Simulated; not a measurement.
## SnS2 (model structure): second-harmonic generation and kin

How strongly does SnS2 (model structure) double the frequency of light? The cell was made here by substitution or stacking, whether or not such a phase is known.

Method: DFT, PBE, plane-wave PAW, default files, scalar-relativistic, independent-particle optical response without local fields.

### 1. The structure

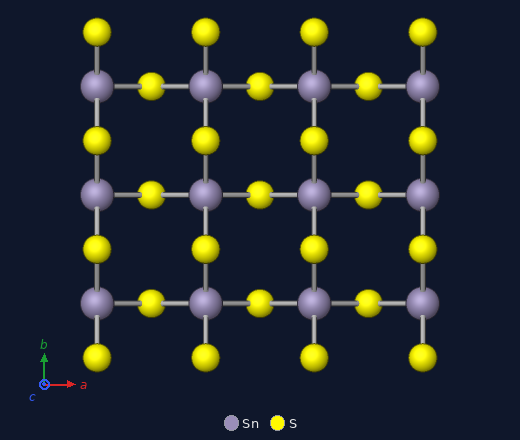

The starting structure, seen from above (tin purple, sulfur yellow). 3×3×1 cells are drawn. Some periodic images of atoms are drawn too.

The cell holds 3 atoms: 1 Sn and 2 S. Cell: a = 3.668 Å, b = 3.668 Å, c = 29.711 Å, α = 90.0°, β = 90.0°, γ = 90.0°. All Ge replaced by Sn in a single layer of GeS2. Vacuum lies along c. The height across the vacuum is the one that the program set for its solve, not the one typed.

### 2. Relaxation

Spectra hang on bond lengths, so the cell is first brought to its minimum.

This step: DFT, PBE, plane-wave PAW, default files, scalar-relativistic, relaxation.

The input, input.yaml:

```yaml
crystal:
  lattice:
    - [3.66805766, 0.0, 0.0]
    - [0.0, 3.66805766, 0.0]
    - [0.0, 0.0, 18.80997154]
  atoms:
    - { symbol: Sn, position: [0.0, 0.5, 0.5] }
    - { symbol: S, position: [0.0, 0.0, 0.57856416] }
    - { symbol: S, position: [0.5, 0.5, 0.42143584] }
  periodic: [true, true, false]
kpoints:
  mp_grid: { grid: [6, 6, 1] }
scf:
  occupations: { method: fermi_dirac, width: 0.05 }
hamiltonian:
  xc: pbe
  pseudopotentials: { kind: paw }
output:
  forces: true
  stress: true
relax:
  f_tol: 0.02
  max_steps: 50
  cell: {}
```

Run with:

```console
$ dft run input.yaml --threads 4 --pin off --max-ram 8192MiB --backend cpu --events-out ev --progress --plain --runs-dir out
```

Numbers of over 12 decimals in the logs are rounded to 6 here.

What it wrote:

```text
[...]
F+E_penalty+E_count = -7829.22530515 eV   max|allowed force component| = 3.789e-3 eV/Å   (the final SCF, on the basis selected at the relaxed cell)
  cell:  # Å, volume = 425.4664 Å³
    - [3.784189, 0.0, 0]
    - [0.0, 3.784189, 0.0]
    - [0, 0.0, 29.711158]
  atoms:
    - { symbol: Sn, position: [0, 0.500000, 0.316547] }
    - { symbol: S, position: [0, 0.0, 0.368333] }
    - { symbol: S, position: [0.500000, 0.500000, 0.264762] }
[key lines of the parts left out:]
SCF converged after 6 iterations
Free energy (F): -7829.225305 eV
Fermi energy:    -5.374577 eV
P = ½ c Tr σ = 0.0361 N/m
```

The job ended after 6.7 s (4 threads of Arm Neoverse V2, shared host; peak memory 0.58 GiB; 25 s of CPU time).

With the open boundary the program solves in a cell lengthened to 29.7 Å along the normal; volumes below are of that cell.

Step by step:

| step | energy less that of the first step (eV) | largest force component (eV/Å) | volume (Å³) |
| --- | --- | --- | --- |
| 1 | 0.0000 | 1.2809 | 399.75 |
| 2 | -0.1517 | 0.2414 | 411.08 |
| 3 | -0.1694 | 0.0299 | 421.25 |
| 4 | -0.1707 | 0.0049 | 425.47 |
| 5* | -0.1719 | 0.0038 | 425.47 |

Relaxation steps marked * repeat the geometry before them on a plane-wave basis chosen anew for their cell, so energy and pressure can jump there.

The run keeps the 8 symmetry operations that it works with, so distortions that break them were not tested.

| cell as run | before | after | change |
| --- | --- | --- | --- |
| a (Å) | 3.668 | 3.784 | +3.2 % |
| b (Å) | 3.668 | 3.784 | +3.2 % |

The atoms that moved most (Å, along periodic axes as changes of fractional coordinates times the final cell, across vacuum about the mean position):

| atom | dx | dy | dz | length |
| --- | --- | --- | --- | --- |
| S2 | 0.000 | 0.000 | 0.061 | 0.061 |
| S3 | 0.000 | 0.000 | -0.061 | 0.061 |

The relaxed structure:

```
Sn S
1.0
     3.78419    0.00000    0.00000
     0.00000    3.78419    0.00000
     0.00000    0.00000   29.71116
Sn S
1 2
Cartesian
  0.0000 1.8921 9.4050
  0.0000 0.0000 10.9436
  1.8921 1.8921 7.8664
```

The relaxation ends with a largest force component of 0.0038 eV/Å.

### 3. Ground state and bands

First the ground state: is it a metal or has it a gap?

This step: DFT, PBE, plane-wave PAW, default files, scalar-relativistic, ground state.

The input, input.yaml:

```yaml
crystal:
  lattice:
    - [3.7841893865, 0.0, 0.0]
    - [0.0, 3.7841893865, 0.0]
    - [0.0, 0.0, 18.08]
  atoms:
    - { symbol: Sn, position: [0.0, 0.5, 0.5] }
    - { symbol: S, position: [0.0, 0.0, 0.5850997521] }
    - { symbol: S, position: [0.5, 0.5, 0.4149002479] }
kpoints:
  mp_grid: { grid: [6, 6, 1] }
  band_path:
    path: [[0.5, 0.5, 0.0], [0.0, 0.0, 0.0], [0.0, 0.5, 0.0], [0.5, 0.5, 0.0]]
    npoints: 20
scf:
  occupations: { method: fermi_dirac, width: 0.05 }
  n_extra_bands: 7
hamiltonian:
  xc: pbe
  pseudopotentials: { kind: paw }
output:
  forces: true
  stress: true
  populations: true
  write_bands: true
  write_density: true
  write_potential: true
  elf: true
  volumetric_format: npy
```

What it wrote:

```text
[...]
Crystal: 3 atoms, lattice volume = 258.907 Å³
Basis set: ecut = 420 eV, 5013 PW (Γ), exchange–correlation on 54×54×250 points (8 copies of the dense FFT grid, shifted against one another)
Bands: 20, of which v1, the nominal top of the filled ones, is band 13 counted from 1 (12 counted from 0)
[...]
k-points: 10 of 36
[...]
SCF 1 converged in 6 iterations: F = -7829.225302 eV  dr2 = 7.21e-8
[...]
SCF converged after 6 iterations
Free energy (F): -7829.225302 eV
[...]
Fermi energy:    -1.955204 eV
[...]
```

Wall time 3.8 s (4 threads); peak memory 0.54 GiB; 14 s of CPU time.

Read-outs, printed or worked out from the files:

| Property | Result |
| --- | --- |
| free energy | -7829.2253 eV |
| Fermi energy | -1.955 eV |
| gap by band count | 1.428 eV |
| electrons | 26 |
| symmetry operations | 8 |
| gap on the path | 1.428 eV |
| least direct gap on the path | 1.700 eV |

There is a gap, 1.43 eV on the path.

### 4. Spectrum

The spectrum is a sum over vertical transitions between filled and empty bands at the fixed density, so many empty bands are needed.

This step: DFT, PBE, plane-wave PAW, default files, scalar-relativistic, independent-particle optical response without local fields.

input.yaml, the sections that differ from step 3:

```yaml
kpoints:
  mp_grid: { grid: [6, 6, 1] }
scf:
  occupations: { method: fixed }
output:
  optics:
    e_range: [0, 15]
    de: 0.05
    sigma: 0.1
    nscf_kmesh: { grid: [16, 16, 1] }
    bands: { spectra_wanted_up_to: 15 }
# crystal, hamiltonian: as in step 3
```

What it wrote:

```text
[...]
Crystal: 3 atoms, lattice volume = 258.907 Å³
Basis set: ecut = 420 eV, 5013 PW (Γ)
Bands: 17, of which v1, the nominal top of the filled ones, is band 13 counted from 1 (12 counted from 0)
Symmetry: 8 space group operations
[...]
k-points: 10 of 36
[...]
SCF iter   1: F=—  HF=-7829.224218 eV  |F-HF|=—  |Δ(HF+E_count)|=         —  Δρ=7.23e-4  dr2=2.48e-3  ethr=1.77e-3  ⟨swp⟩=5.5  Hψ=886  notcnv=0  defer=13
[...]
SCF iter   9: F=-7829.225365 eV  HF=-7829.225365 eV  |F-HF|=3.64e-12  |Δ(HF+E_count)|=  4.00e-11  Δρ=1.39e-8  dr2=4.43e-13  ethr=1.00e-12  ⟨swp⟩=7.0  Hψ=804  notcnv=0
SCF 1 converged in 9 iterations: F = -7829.225365 eV  dr2 = 4.43e-13
[...]
NSCF: frozen V_eff on 45 k-points
[...]
output.optics: what the bands over the 61 summed would add to eps1, eps2 and the energy-loss function is held between a lower and an upper bound (7 Lanczos steps). eps1, eps2 and their loss function (loss_summed_bands) are given on every row as the summed bands alone make them. Along an axis, on a row where the two bounds hold the loss function to about 1 % of the greater of itself and 0.5 % of |1/eps|, its cell (loss_completed) is given, with the completed eps1 and eps2 that it is formed of (a cell that is left empty reads nan in the table and null in the record). The two bounds hold it so along every axis on all 301 rows up to 15.000 eV. [rest of the remark cut]
SCF converged after 9 iterations
Free energy (F): -7829.225365 eV
[...]
Internal energy: -7829.225365 eV  (E = F + TS)
E sigma→0 (E₀):  -7829.225365 eV
Fermi energy:    -2.696598 eV
[...]
--- Band table (eV; the first three rows and the last of 10) ---
  k-point 0: bands = [... 9 lower, -5.0701, -4.2301, -2.9681, -2.9681, -1.2683, -0.2374, 2.8088, 3.1181]
  k-point 1: bands = [... 9 lower, -4.9794, -4.3273, -3.4322, -2.9065, -0.9281, 0.7509, 2.2682, 3.1822]
  k-point 2: bands = [... 9 lower, -4.8199, -4.7880, -3.8758, -2.7715, -0.8459, 1.6947, 2.2988, 2.8509]
  k-point 9: bands = [... 9 lower, -5.2650, -5.2650, -4.6667, -3.9354, -0.3292, 0.7941, 0.7941, 4.1077]
```

Elapsed: 37 s, on 4 threads; peak memory 1.1 GiB.

Numbers from this step:

* static polarisability along x: 2.514 Å
* onset (0.5 % absorbance, or the direct gap if higher): 1.705 eV
* strongest absorbance peak: 4.907 eV
* peak absorbance: 17.82 %
* least direct gap on the mesh: 1.700 eV
* bands summed: 61
* spectra valid up to: 19.95 eV
* program's estimate of the k-sum error in Im epsilon: 0.09 %
* electrons in the f-sum: 15.98

The absorbance of the free sheet, E ∥ x or y has structure finer than the step of the table below, so its rows give means over 1 eV, whole bins alone (the curve runs from 0 to 15 eV). Peaks (eV: height): 4.0: 16.1, 4.9: 17.8, 5.6: 12.5, 6.6: 14.0, 8.0: 14.5, 9.2: 11.8, 10.9: 10.5.

The absorbance of the free sheet, E ∥ x or y by photon energy; means over each step:

| photon energy (eV) | absorbance of the free sheet, E ∥ x or y (%) |
| --- | --- |
| 1 | 5.8e-5 |
| 2 | 0.807 |
| 3 | 0.669 |
| 4 | 8.45 |
| 5 | 11.2 |
| 6 | 8.27 |
| 7 | 10.8 |
| 8 | 11.9 |
| 9 | 8.95 |
| 10 | 6.13 |
| 11 | 8.28 |
| 12 | 3.99 |
| 13 | 2.97 |
| 14 | 2.91 |

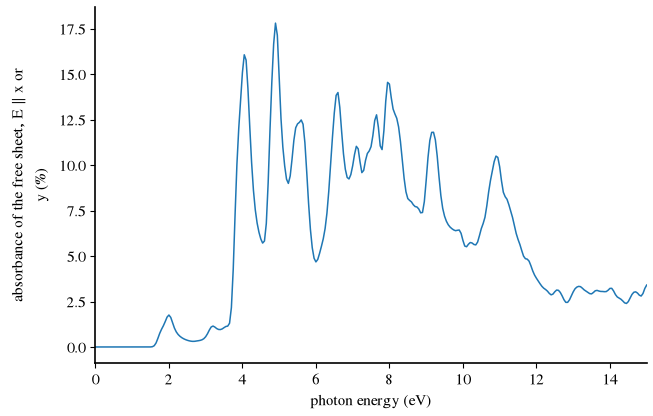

Absorbance of the free sheet, E ∥ x or y against photon energy.

### 5. Second-order susceptibility

The static χ(2) follows from first-order wave functions by the 2n+1 theorem, local fields included.

This step: DFT, PBE, plane-wave PAW, default files, scalar-relativistic, static second-order response by perturbation theory.

input.yaml, the sections that differ from step 4:

```yaml
crystal:
  lattice:
    - [3.7841893865, 0.0, 0.0]
    - [0.0, 3.7841893865, 0.0]
    - [0.0, 0.0, 18.08]
  atoms:
    - { symbol: Sn, position: [0.0, 0.5, 0.5] }
    - { symbol: S, position: [0.0, 0.0, 0.5850997521] }
    - { symbol: S, position: [0.5, 0.5, 0.4149002479] }
  periodic: [true, true, false]
dielectric:
  raman: true
# kpoints, scf, hamiltonian: as in step 4
# output: removed
```

What it wrote:

```text
[...]
Crystal: 3 atoms, lattice volume = 428.950 Å³
Basis set: ecut = 420 eV, 8317 PW (Γ), exchange–correlation on 54×54×432 points (8 copies of the dense FFT grid, shifted against one another)
Bands: 17, of which v1, the nominal top of the filled ones, is band 13 counted from 1 (12 counted from 0)
[...]
k-points: 20 of 36 (irreducible under 1 space group operation, time reversal used)
[...]
SCF 1 converged in 8 iterations: F = -7829.225305 eV  dr2 = 6.65e-11
[...]
DFPT response loops at Γ: preconditioner auto → none (the input reference at scf.mixing.eps_inf says where Resta's filter doesn't serve); β = 0.50; Broyden in place of MSR1
[...]
Bands: 14, of which v1, the nominal top of the filled ones, is band 13 counted from 1 (12 counted from 0)
k-points: 49 of 392 (irreducible under 4 space group operations, time reversal used)
[...]
SCF 1 converged in 6 iterations: F = -7829.225583 eV  dr2 = 1.40e-11
[...]
SCF converged after 8 iterations
Free energy (F): -7829.225305 eV
[...]
Fermi energy:    -6.115679 eV
[...]
ε∞ (high-frequency dielectric tensor):
[...]
α∞ (the layer's polarisability for a field applied outside it; Å, Gaussian; ε∞ is over the cell's 29.954 Å):
[...]
solved inside a basis spanned on kpoints, on 14×14×2 k-points: ε∞ is read to err by 4.4e-3, Z* by 1.5e-2 e (field_mesh: kpoints solves on kpoints); Z* is corrected for what the basis lacks
[...]
```

Run time: 3.8 min. Hardware: 4 threads; peak memory 2.2 GiB.

This step gave:

```
largest chi(2) component at low energy : 1.444 nm pm/V
```

Static second-order susceptibility; symmetry ties some of these components together, cell value times cell height. Chi2, by row:

| component | χ(2) (nm·pm/V) |
| --- | --- |
| xxz | -1.44 |
| yyz | 1.44 |

### 6. Results

```yaml
gap_on_the_path: 1.43 eV
least_direct_gap_on_the_path: 1.70 eV
static_polarisability_along_x: 2.51 Å
onset_0p5_absorbance_or_the_direct_gap_if_higher: 1.70 eV
strongest_absorbance_peak: 4.91 eV
peak_absorbance: 17.8 %
largest_chi_2_component_at_low_energy_second_order_susceptibility: 1.44 nm pm/V
```

**Reading.** The largest component at low energy is 1.44 nm pm/V. In the base spectrum excitons and phonon-assisted transitions are missing, and so are local fields; PBE gaps are as a rule too small, which pulls the onset down and the polarisability up. In the base run ε includes the program's bounded estimate of what the bands above those summed add. Spin-orbit coupling is left out although heavy atoms are present. In the base run the cell is 18.1 Å high, and the in-plane polarisability is (ε − 1) times that height over 4π; a run in another cell uses its own height.

[Logs are printed without paths, hosts, clocks, repeated set-up lines and the standing remarks that a program may print on its own settings, such as how far it seeks lower states.]

[Hosts, paths, dates, database ids (printed as entryN), source tags and the programs' standing remarks are cut or masked in the printed files.]
